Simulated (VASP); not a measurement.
CaSe: single-point calculation

- system: CaSe (2 atoms in the cell)
- method: DFT, plane waves, PAW, settings varied from a PBE run (VASP 6.6.1)

The structure derives from an entry of the Crystallography Open Database. The geometry comes from this level: r2SCAN (a point of a series of strains).

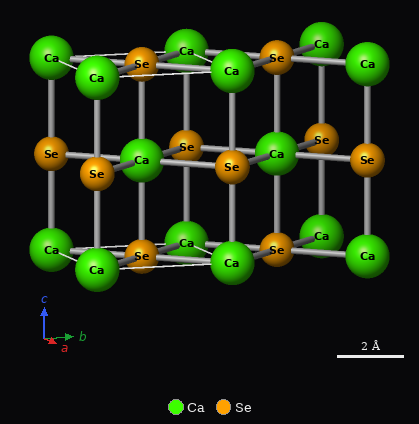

Figure 1. The structure (ball-and-stick view of the cell 2 times as large as that of the calculation, set on its symmetry axes, repeated 1 × 2 × 1, seen slightly off an axis). Near neighbours in the crystal (not all of them lie inside the picture): Ca has 6 Se at 2.97 to 3.08 Å; Se has 6 Ca at 2.97 to 3.08 Å.

INCAR
```
ENCUT = 520.000000
SIGMA = 0.020000
EDIFF = 1.00e-07
PREC = Accurate
IBRION = -1
ISIF = 2
ISMEAR = -1
NBANDS = 15
NELM = 120
NSW = 0
LASPH = .TRUE.
LCHARG = .FALSE.
LWAVE = .FALSE.
LREAL = .FALSE.
METAGGA = MS2
MAXMIX = 5
```

KPOINTS
```
KPOINTS created by Atomic Simulation Environment
0
Gamma
8 8 8
0 0 0
```

POSCAR
```
Ca Se
 1.0000000000000000
     0.0000000000000000    3.0829675417000000    2.9675306013000000
     3.0829675417000000    0.0000000000000000    2.9675306013000000
     3.0829675417000000    3.0829675417000000    0.0000000000000000
 Ca  Se
   1   1
Cartesian
  0.0000000000000000  0.0000000000000000  0.0000000000000000
  3.0829675416999995  3.0829675416999995  2.9675306013000000
```

Run on 1 CPU thread, shared host.

Run as:
```bash
mpirun -np 1 vasp_std
```

OSZICAR
```
N       E                     dE             d eps       ncg     rms          rms(c)
DAV:   1     0.848992745510E+02    0.84899E+02   -0.68761E+03  1770   0.909E+02
DAV:   2    -0.188581553902E+02   -0.10376E+03   -0.98710E+02  2197   0.231E+02
DAV:   3    -0.234196414931E+02   -0.45615E+01   -0.44276E+01  2672   0.442E+01
DAV:   4    -0.235918729435E+02   -0.17223E+00   -0.17202E+00  1895   0.784E+00
DAV:   5    -0.235962477345E+02   -0.43748E-02   -0.43741E-02  2375   0.106E+00    0.426E+00
DAV:   6    -0.161135526152E+02    0.74827E+01   -0.13265E+01  2228   0.231E+01    0.414E+00
DAV:   7    -0.155773536798E+02    0.53620E+00   -0.19139E+00  2440   0.135E+01    0.313E+00
DAV:   8    -0.156182472311E+02   -0.40894E-01   -0.29758E-01  2445   0.549E+00    0.224E+00
DAV:   9    -0.157983104588E+02   -0.18006E+00   -0.34025E-01  2609   0.389E+00    0.123E+00
DAV:  10    -0.157424986591E+02    0.55812E-01   -0.72555E-02  2936   0.163E+00    0.129E+00
DAV:  11    -0.158624919389E+02   -0.11999E+00   -0.16225E-01  2391   0.187E+00    0.116E+00
DAV:  12    -0.159095822857E+02   -0.47090E-01   -0.21116E-02  2712   0.108E+00    0.873E-01
DAV:  13    -0.159692071922E+02   -0.59625E-01   -0.11433E-01  2315   0.226E+00    0.323E-01
DAV:  14    -0.159719320190E+02   -0.27248E-02   -0.92828E-03  2533   0.711E-01    0.975E-02
DAV:  15    -0.159719087131E+02    0.23306E-04   -0.13139E-03  2773   0.265E-01    0.313E-02
DAV:  16    -0.159718212819E+02    0.87431E-04   -0.22295E-05  2106   0.485E-02    0.194E-02
DAV:  17    -0.159716807558E+02    0.14053E-03   -0.52595E-05  2364   0.614E-02    0.630E-03
DAV:  18    -0.159716581451E+02    0.22611E-04   -0.18312E-06  2204   0.133E-02    0.315E-03
DAV:  19    -0.159716592366E+02   -0.10915E-05   -0.68524E-08  1683   0.194E-03    0.825E-04
DAV:  20    -0.159716602555E+02   -0.10190E-05   -0.19360E-08  1095   0.998E-04    0.143E-04
DAV:  21    -0.159716602231E+02    0.32489E-07   -0.68378E-09   976   0.488E-04
   1 F= -.15971660E+02 E0= -.15971660E+02  d E =-.102319E-11
```

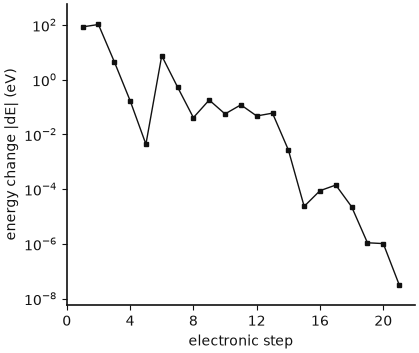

Figure 2. Convergence of the self-consistent field: energy change |dE| against the electronic step. It takes 21 electronic steps. The density is held fixed in the first few steps, and dE rises again when its update begins.

Parts of OUTCAR
```
k-points           NKPTS =     59   k-points in BZ     NKDIM =     59   number of bands    NBANDS=     15

   NELECT =      16.0000    total number of electrons

   dimension x,y,z NGX =    32 NGY =   32 NGZ =   32
   dimension x,y,z NGXF=    64 NGYF=   64 NGZF=   64

  energy-cutoff  :      520.00
  volume of cell :       56.41
      direct lattice vectors                 reciprocal lattice vectors
     0.000000000  3.082967542  2.967530601    -0.162181403  0.162181403  0.168490259
     3.082967542  0.000000000  2.967530601     0.162181403 -0.162181403  0.168490259
     3.082967542  3.082967542  0.000000000     0.162181403  0.162181403 -0.168490259

 k-points in reciprocal lattice and weights: KPOINTS created by Atomic Simulation Env
   0.00000000  0.00000000  0.00000000       0.002
   0.12500000 -0.00000000  0.00000000       0.016
   0.25000000 -0.00000000  0.00000000       0.016
   0.37500000  0.00000000  0.00000000       0.016
   0.50000000 -0.00000000  0.00000000       0.008
   0.12500000  0.12500000  0.00000000       0.004
   0.25000000  0.12500000  0.00000000       0.016
   0.37500000  0.12500000  0.00000000       0.016
   0.50000000  0.12500000  0.00000000       0.016
  -0.37500000  0.12500000  0.00000000       0.016
  -0.25000000  0.12500000  0.00000000       0.016
  -0.12500000  0.12500000  0.00000000       0.008
   0.25000000  0.25000000  0.00000000       0.004
   0.37500000  0.25000000  0.00000000       0.016
   0.50000000  0.25000000  0.00000000       0.016
  -0.37500000  0.25000000  0.00000000       0.016
  -0.25000000  0.25000000  0.00000000       0.008
   0.37500000  0.37500000  0.00000000       0.004
   0.50000000  0.37500000  0.00000000       0.016
  -0.37500000  0.37500000  0.00000000       0.008
   0.50000000  0.50000000  0.00000000       0.002
   0.12500000  0.00000000  0.12500000       0.008
   0.25000000  0.00000000  0.12500000       0.031
   0.37500000  0.00000000  0.12500000       0.031
   0.50000000  0.00000000  0.12500000       0.031
  -0.37500000  0.00000000  0.12500000       0.031
  -0.25000000  0.00000000  0.12500000       0.031
  -0.12500000  0.00000000  0.12500000       0.016
   0.37500000  0.25000000  0.12500000       0.016
   0.50000000  0.25000000  0.12500000       0.031
  -0.37500000  0.25000000  0.12500000       0.031
  -0.25000000  0.25000000  0.12500000       0.031
  -0.12500000  0.25000000  0.12500000       0.016
   0.50000000  0.37500000  0.12500000       0.016
  -0.37500000  0.37500000  0.12500000       0.031
  -0.25000000  0.37500000  0.12500000       0.016
  -0.37500000  0.50000000  0.12500000       0.008
   0.25000000  0.00000000  0.25000000       0.008
   0.37500000  0.00000000  0.25000000       0.031
   0.50000000  0.00000000  0.25000000       0.031
  -0.37500000  0.00000000  0.25000000       0.031
  -0.25000000  0.00000000  0.25000000       0.016
   0.37500000  0.12500000  0.25000000       0.016
   0.50000000  0.12500000  0.25000000       0.031
  -0.37500000  0.12500000  0.25000000       0.016
  -0.37500000  0.37500000  0.25000000       0.016
  -0.25000000  0.37500000  0.25000000       0.031
  -0.12500000  0.37500000  0.25000000       0.016
  -0.25000000  0.50000000  0.25000000       0.008
   0.37500000  0.00000000  0.37500000       0.008
   0.50000000  0.00000000  0.37500000       0.031
  -0.37500000  0.00000000  0.37500000       0.016
   0.50000000  0.12500000  0.37500000       0.016
  -0.37500000  0.12500000  0.37500000       0.031
  -0.25000000  0.12500000  0.37500000       0.016
  -0.12500000  0.50000000  0.37500000       0.008
   0.50000000  0.00000000  0.50000000       0.004
  -0.37500000  0.12500000  0.50000000       0.008
  -0.25000000  0.25000000  0.50000000       0.004

 E-fermi :   2.0882

 k-point     1 :       0.0000    0.0000    0.0000
  band No.  band energies     occupation
      1     -40.1923      2.00000
      2     -19.9283      2.00000
      3     -19.9281      2.00000
      4     -19.9169      2.00000
      5     -10.1283      2.00000
      6       1.6309      2.00000
      7       1.6436      2.00000
      8       1.6436      2.00000
      9       5.2458      0.00000
     10       5.8942      0.00000
     11       5.8943      0.00000
     12       6.1200      0.00000
     13       6.4965      0.00000
     14       6.6890      0.00000
     15      11.5235      0.00000

 k-point     2 :       0.1250   -0.0000    0.0000
  band No.  band energies     occupation
      1     -40.1918      2.00000
      2     -19.9368      2.00000
      3     -19.9292      2.00000
      4     -19.9197      2.00000
      5     -10.0508      2.00000
      6       0.9830      2.00000
      7       1.4545      2.00000
      8       1.4576      2.00000
      9       5.6896      0.00000
     10       6.1046      0.00000
     11       6.1763      0.00000
     12       6.3206      0.00000
     13       6.8301      0.00000
     14       7.0594      0.00000
     15      11.6983      0.00000

 k-point     3 :       0.2500   -0.0000    0.0000
  band No.  band energies     occupation
      1     -40.1905      2.00000
      2     -19.9615      2.00000
      3     -19.9317      2.00000
      4     -19.9219      2.00000
      5      -9.8550      2.00000
      6      -0.1283      2.00000
      7       1.0820      2.00000
      8       1.0855      2.00000
      9       5.8570      0.00000
     10       6.6181      0.00000
     11       6.6933      0.00000
     12       7.4547      0.00000
     13       7.6860      0.00000
     14       8.0012      0.00000
     15      11.2187      0.00000

 k-point     4 :       0.3750    0.0000    0.0000
  band No.  band energies     occupation
      1     -40.1892      2.00000
      2     -19.9868      2.00000
      3     -19.9343      2.00000
      4     -19.9232      2.00000
      5      -9.6445      2.00000
      6      -0.9802      2.00000
      7       0.7733      2.00000
      8       0.7793      2.00000
      9       6.1701      0.00000
     10       7.2928      0.00000
     11       7.2953      0.00000
     12       7.9259      0.00000
     13       8.6554      0.00000
     14       8.8982      0.00000
     15      10.7152      0.00000

 k-point     5 :       0.5000   -0.0000    0.0000
  band No.  band energies     occupation
      1     -40.1887      2.00000
      2     -19.9973      2.00000
      3     -19.9353      2.00000
      4     -19.9236      2.00000
      5      -9.5522      2.00000
      6      -1.2953      2.00000
      7       0.6590      2.00000
      8       0.6654      2.00000
      9       6.4946      0.00000
     10       7.5493      0.00000
     11       7.6495      0.00000
     12       7.7107      0.00000
     13       9.3185      0.00000
     14       9.5765      0.00000
     15       9.7941      0.00000

 [... the levels of 53 k-points are left out ...]

 k-point    59 :      -0.2500    0.2500    0.5000
  band No.  band energies     occupation
      1     -40.1877      2.00000
      2     -19.9627      2.00000
      3     -19.9625      2.00000
      4     -19.9455      2.00000
      5      -9.5416      2.00000
      6      -0.1350      2.00000
      7      -0.1349      2.00000
      8       0.0761      2.00000
      9       6.7024      0.00000
     10       6.7025      0.00000
     11       7.2726      0.00000
     12       7.8161      0.00000
     13       8.1126      0.00000
     14      10.8367      0.00000
     15      11.1570      0.00000

  Total       -1.3948534     -1.3948534     -0.3897512      0.0000000      0.0000000     -0.0000000
  in kB      -39.6164946    -39.6164946    -11.0696771      0.0000000      0.0000000     -0.0000000
  external PRESSURE =     -30.1008888 kB  Pullay stress =       0.0000000 kB

 POSITION                                       TOTAL-FORCE (eV/Angst)
 -----------------------------------------------------------------------------------
      0.00000      0.00000      0.00000         0.000000     -0.000000     -0.000000
      3.08297      3.08297      2.96753        -0.000000      0.000000      0.000000
 -----------------------------------------------------------------------------------
    total drift:                                0.000000     -0.000000     -0.000000

  FREE ENERGIE OF THE ION-ELECTRON SYSTEM (eV)
  ---------------------------------------------------
  free  energy   TOTEN  =       -15.9716602231 eV

  energy  without entropy=      -15.9716602231  energy(sigma->0) =      -15.97166022
```

Results in brief

| quantity | value |
| --- | --- |
| outcome | converged |
| space group (tolerance 0.01 Å) | I4/mmm (139) |
| electrons treated | 16 |
| free energy | −15.9717 eV |
| Fermi energy | 2.088 eV |
| band gap | 2.66 eV |
| pressure | −3.01 GPa |
| largest force (length of the vector) | under 0.001 eV/Å |
| wall time | 2.6 min |
| peak memory | 0.22 GiB |

Remarks

Settings chosen away from the usual ones: METAGGA = MS2; GGA = null; MAXMIX = 5.

Hardware: one MPI rank of Intel Xeon Platinum 8488C. The machine was shared with other jobs.
